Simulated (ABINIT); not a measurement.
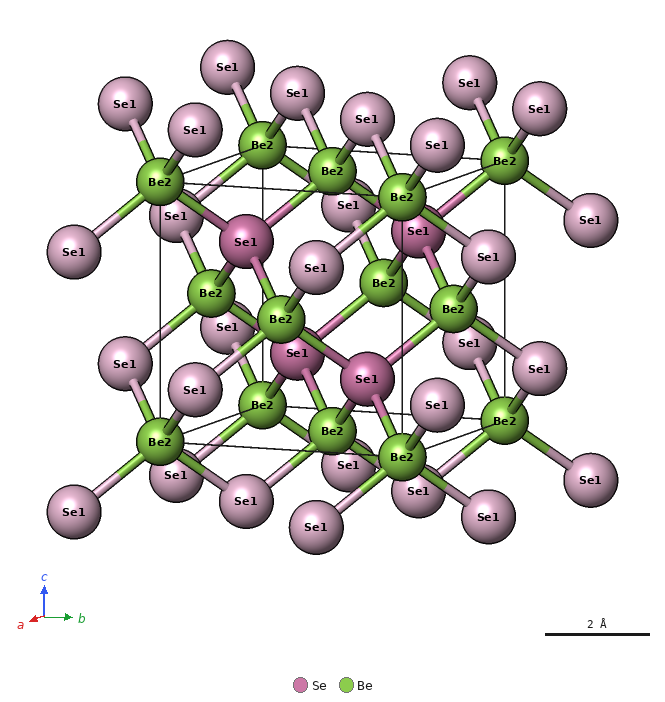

Fig. 1: The structure as given in the input (ball-and-stick view of the cell 4 times as large as that of the calculation, set on its symmetry axes, seen slightly off an axis; neighbours outside the cell are drawn fainter; atoms are numbered from 1 in the order of the input).

**Run report: BeSe, positron calculation (part 1 of 2)**

BeSe (F-43m, 2 atoms in the cell), computed with Kohn-Sham DFT of a periodic cell, PBEsol, JTH PAW PBE v2.0, no spin polarisation (ABINIT 10.8.3).

The structure derives from an entry of the Crystallography Open Database.

Input:
```
# Datasets
ndtset 2

# Pseudopotentials
pp_dirpath "./"
pseudos "Se.GGA_PBE-JTH.xml, Be.GGA_PBE-JTH.xml"

# Structure
acell 6.7747274576 6.7747274576 6.7747274576
rprim
     0.0000000000     0.7071067812     0.7071067812
     0.7071067812     0.0000000000     0.7071067812
     0.7071067812     0.7071067812     0.0000000000
ntypat 2
znucl 34 4
natom 2
typat 1 2
xred
            3/4            3/4            3/4
            0.0            0.0            0.0

# Plane-wave basis
ecut 435.382180 eV
pawecutdg 32.0

# Exchange and correlation
ixc -116133

# SCF cycle
nstep 80

# Output
iomode 3
prteig 0
prtebands 0
prtwf 0

# Dataset 1: electrons
kptopt1 1
ngkpt1 6 6 6
nshiftk1 1
shiftk1 0.0 0.0 0.0
nband1 9
occopt1 3
tsmear1 0.00183747
tolvrs1 1.0e-10
prtden1 1

# Dataset 2: positron in the electrons' density
positron2 1
ixcpositron2 3
getden2 1
kptopt2 0
nkpt2 1
kpt2 0.0 0.0 0.0
nband2 1
occopt2 2
occ2 1.0
posocc2 1.0
toldfe2 1.0e-9
optforces2 0
optstress2 0
prtden2 0
```

Machine: 1 thread of Arm Neoverse V2, 24 GiB of memory available, shared host.

Launched with:
```bash
abinit run.abi > log 2>&1
```

What the program printed:
```
.Version 10.8.3 of ABINIT
 DATASET    1 : space group F-4 3 m (#216); Bravais cF (face-center cubic)
================================================================================
 Values of the parameters that define the memory need for DATASET  1.
     intxc =       0    ionmov =       0      iscf =      17    lmnmax =       8
     lnmax =       4     mgfft =      27  mpssoang =       2    mqgrid =    3001
     natom =       2  nloc_mem =       2    nspden =       1   nspinor =       1
    nsppol =       1      nsym =      24    n1xccc =       1    ntypat =       2
    occopt =       3   xclevel =       2
       mpw =         682          nfft =       19683          nkpt =          16
 PAW method is used; the additional fine FFT grid is defined by:
   mgfftf=        36    nfftf =     46656
================================================================================
================================================================================

 DATASET    2 : space group F-4 3 m (#216); Bravais cF (face-center cubic)
================================================================================
 Values of the parameters that define the memory need for DATASET  2.
     intxc =       0    ionmov =       0      iscf =      17    lmnmax =       8
     lnmax =       4     mgfft =      27  mpssoang =       2    mqgrid =    3001
     natom =       2  nloc_mem =       2    nspden =       1   nspinor =       1
    nsppol =       1      nsym =      24    n1xccc =       1    ntypat =       2
    occopt =       2   xclevel =       2
       mpw =         323          nfft =       19683          nkpt =           1
 PAW method is used; the additional fine FFT grid is defined by:
   mgfftf=        36    nfftf =     46656
================================================================================
================================================================================

--------------------------------------------------------------------------------
------------- Echo of variables that govern the present computation ------------
--------------------------------------------------------------------------------
 -outvars: echo values of preprocessed input variables --------
            acell      6.7747274576E+00  6.7747274576E+00  6.7747274576E+00 Bohr
              amu      7.89600000E+01  9.01218200E+00
             ecut      1.60000000E+01 Hartree
           getden1          0
           getden2          1
              ixc     -116133
      ixcpositron1          1
      ixcpositron2          3
           jdtset        1    2
           kptopt1          1
           kptopt2          0
         kptrlatt        6    0    0      0    6    0      0    0    6
          kptrlen1     4.06483647E+01
          kptrlen2     3.00000000E+01
            natom           2
            nband1          9
            nband2          1
           ndtset           2
            ngfft          27      27      27
          ngfftdg          36      36      36
             nkpt1         16
             nkpt2          1
            nstep          80
             nsym          24
           ntypat           2
           occopt1          3
           occopt2          2
        optforces1          2
        optforces2          0
        optstress1          1
        optstress2          0
        pawecutdg      3.20000000E+01 Hartree
         positron1          0
         positron2          1
           prtden1          1
           prtden2          0
        prtebands           0
           prteig           0
            prtwf           0
            rprim      0.0000000000E+00  7.0710678120E-01  7.0710678120E-01
                       7.0710678120E-01  0.0000000000E+00  7.0710678120E-01
                       7.0710678120E-01  7.0710678120E-01  0.0000000000E+00
           shiftk1     0.00000000E+00  0.00000000E+00  0.00000000E+00
           shiftk2     5.00000000E-01  5.00000000E-01  5.00000000E-01
          spgroup         216
           toldfe1     0.00000000E+00 Hartree
           toldfe2     1.00000000E-09 Hartree
           tolvrs1     1.00000000E-10
           tolvrs2     0.00000000E+00
           tsmear1     1.83747000E-03 Hartree
           tsmear2     1.00000000E-02 Hartree
            typat      1  2
           useylm           1
           xangst      3.8024999975E+00  3.8024999975E+00  3.8024999975E+00
                       0.0000000000E+00  0.0000000000E+00  0.0000000000E+00
            xcart      7.1856835891E+00  7.1856835891E+00  7.1856835891E+00
                       0.0000000000E+00  0.0000000000E+00  0.0000000000E+00
             xred      7.5000000000E-01  7.5000000000E-01  7.5000000000E-01
                       0.0000000000E+00  0.0000000000E+00  0.0000000000E+00
            znucl       34.00000    4.00000

================================================================================

 chkinp: Checking input parameters for consistency, jdtset=   1.

 chkinp: Checking input parameters for consistency, jdtset=   2.

================================================================================
== DATASET  1 ==================================================================

--- !DatasetInfo
iteration_state: {dtset: 1, }
dimensions: {natom: 2, nkpt: 16, mband: 9, nsppol: 1, nspinor: 1, nspden: 1, mpw: 682, }
cutoff_energies: {ecut:  16.0, pawecutdg:  32.0, }
electrons: {nelect:   1.00000000E+01, charge:   0.00000000E+00, occopt:   3.00000000E+00, tsmear:   1.83747000E-03, }
meta: {optdriver: 0, ionmov: 0, optcell: 0, iscf: 17, paral_kgb: 0, }
...

 Real(R)+Recip(G) space primitive vectors, cartesian coordinates (Bohr,Bohr^-1):
 R(1)=  0.0000000  4.7904557  4.7904557  G(1)= -0.1043742  0.1043742  0.1043742
 R(2)=  4.7904557  0.0000000  4.7904557  G(2)=  0.1043742 -0.1043742  0.1043742
 R(3)=  4.7904557  4.7904557  0.0000000  G(3)=  0.1043742  0.1043742 -0.1043742
 Unit cell volume ucvol=  2.1986722E+02 bohr^3
 Angles (23,13,12)=  6.00000000E+01  6.00000000E+01  6.00000000E+01 degrees

 Coarse grid specifications (used for wave-functions):

 getcut: wavevector=  0.0000  0.0000  0.0000  ngfft=  27  27  27
         ecut(hartree)=     16.000   => boxcut(ratio)=   2.13451

 Fine grid specifications (used for densities):

 getcut: wavevector=  0.0000  0.0000  0.0000  ngfft=  36  36  36
         ecut(hartree)=     32.000   => boxcut(ratio)=   2.08675

--- Pseudopotential description ------------------------------------------------
- pspini: atom type   1  psp file is ./Se.GGA_PBE-JTH.xml
 Pseudopotential format is: paw10
 basis_size (lnmax)=  4 (lmn_size=  8), orbitals=   0   0   1   1
 Spheres core radius: rc_sph= 2.21132333
 Shapefunction is BESSEL type: shapef(r,l)=aa(1,l)*jl(q(1,l)*r)+aa(2,l)*jl(q(2,l)*r)
 Radius for shape functions =  2.00656599
 Compensation charge density is not taken into account in XC energy/potential

- pspini: atom type   2  psp file is ./Be.GGA_PBE-JTH.xml
 Pseudopotential format is: paw10
 basis_size (lnmax)=  4 (lmn_size=  8), orbitals=   0   0   1   1
 Spheres core radius: rc_sph= 1.60727588
 Shapefunction is SIN type: shapef(r)=[sin(pi*r/rshp)/(pi*r/rshp)]**2
 Radius for shape functions =  1.40108027
 Compensation charge density is not taken into account in XC energy/potential

   3.52033561E+02                                ecore*ucvol(ha*bohr**3)
--------------------------------------------------------------------------------

================================================================================

--- !BeginCycle
iteration_state: {dtset: 1, }
solver: {iscf: 17, nstep: 80, nline: 4, wfoptalg: 10, }
tolerances: {tolvrs: 1.00E-10, }
...

     iter   Etot(hartree)      deltaE(h)  residm     nres2
 ETOT  1  -23.853103161920    -2.385E+01 2.218E+01 1.704E+00
 ETOT  2  -24.322113482565    -4.690E-01 2.325E-02 3.458E-01
 ETOT  3  -24.320254056176     1.859E-03 1.894E-04 4.891E-02
 ETOT  4  -24.320067052450     1.870E-04 4.327E-05 2.868E-03
 ETOT  5  -24.320087603285    -2.055E-05 8.852E-06 2.410E-04
 ETOT  6  -24.320090514835    -2.912E-06 2.367E-06 3.041E-06
 ETOT  7  -24.320090576967    -6.213E-08 6.266E-07 1.212E-07
 ETOT  8  -24.320090579053    -2.086E-09 2.098E-07 7.938E-09
 ETOT  9  -24.320090579178    -1.253E-10 6.163E-08 3.645E-10
 ETOT 10  -24.320090579190    -1.196E-11 2.358E-08 3.025E-11

 At SCF step   10       nres2   =  3.02E-11 < tolvrs=  1.00E-10 =>converged.

 Cartesian components of stress tensor (hartree/bohr^3)
  sigma(1 1)= -6.35929905E-05  sigma(3 2)=  0.00000000E+00
  sigma(2 2)= -6.35929905E-05  sigma(3 1)=  0.00000000E+00
  sigma(3 3)= -6.35929905E-05  sigma(2 1)=  0.00000000E+00

--- !ResultsGS
iteration_state: {dtset: 1, }
comment   : Summary of ground state results
lattice_vectors:
- [  0.0000000,   4.7904557,   4.7904557, ]
- [  4.7904557,   0.0000000,   4.7904557, ]
- [  4.7904557,   4.7904557,   0.0000000, ]
lattice_lengths: [   6.77473,    6.77473,    6.77473, ]
lattice_angles: [ 60.000,  60.000,  60.000, ] # degrees, (23, 13, 12)
lattice_volume:   2.1986722E+02
convergence: {deltae: -1.196E-11, res2:  3.025E-11, residm:  2.358E-08, diffor: null, }
etotal    :  -2.43200906E+01
entropy   :   0.00000000E+00
fermie    :   1.04377121E-01
cartesian_stress_tensor: # hartree/bohr^3
- [ -6.35929905E-05,   0.00000000E+00,   0.00000000E+00, ]
- [  0.00000000E+00,  -6.35929905E-05,   0.00000000E+00, ]
- [  0.00000000E+00,   0.00000000E+00,  -6.35929905E-05, ]
pressure_GPa:   1.8710E+00
xred      :
- [  7.5000E-01,   7.5000E-01,   7.5000E-01, Se]
- [  0.0000E+00,   0.0000E+00,   0.0000E+00, Be]
cartesian_forces: # hartree/bohr
- [ -0.00000000E+00,  -0.00000000E+00,  -0.00000000E+00, ]
- [ -0.00000000E+00,  -0.00000000E+00,  -0.00000000E+00, ]
force_length_stats: {min:   0.00000000E+00, max:   0.00000000E+00, mean:   0.00000000E+00, }
...

 Integrated electronic density in atomic spheres:
 ------------------------------------------------
 Atom  Sphere_radius  Integrated_density
    1        2.21132          4.13583070
    2        1.60728          2.54611832

================================================================================

 ----iterations are completed or convergence reached----

 Mean square residual over all n,k,spin=   16.468E-11; max=  23.583E-09
 reduced coordinates (array xred) for    2 atoms
       0.750000000000      0.750000000000      0.750000000000
       0.000000000000      0.000000000000      0.000000000000
 rms dE/dt=  0.0000E+00; max dE/dt=  0.0000E+00; dE/dt below (all hartree)
    1       0.000000000000      0.000000000000      0.000000000000
    2       0.000000000000      0.000000000000      0.000000000000

 cartesian coordinates (angstrom) at end:
    1      3.80249999751914     3.80249999751914     3.80249999751914
    2      0.00000000000000     0.00000000000000     0.00000000000000

 cartesian forces (hartree/bohr) at end:
    1     -0.00000000000000    -0.00000000000000    -0.00000000000000
    2     -0.00000000000000    -0.00000000000000    -0.00000000000000
 frms,max,avg= 0.0000000E+00 0.0000000E+00   0.000E+00  0.000E+00  0.000E+00 h/b
```
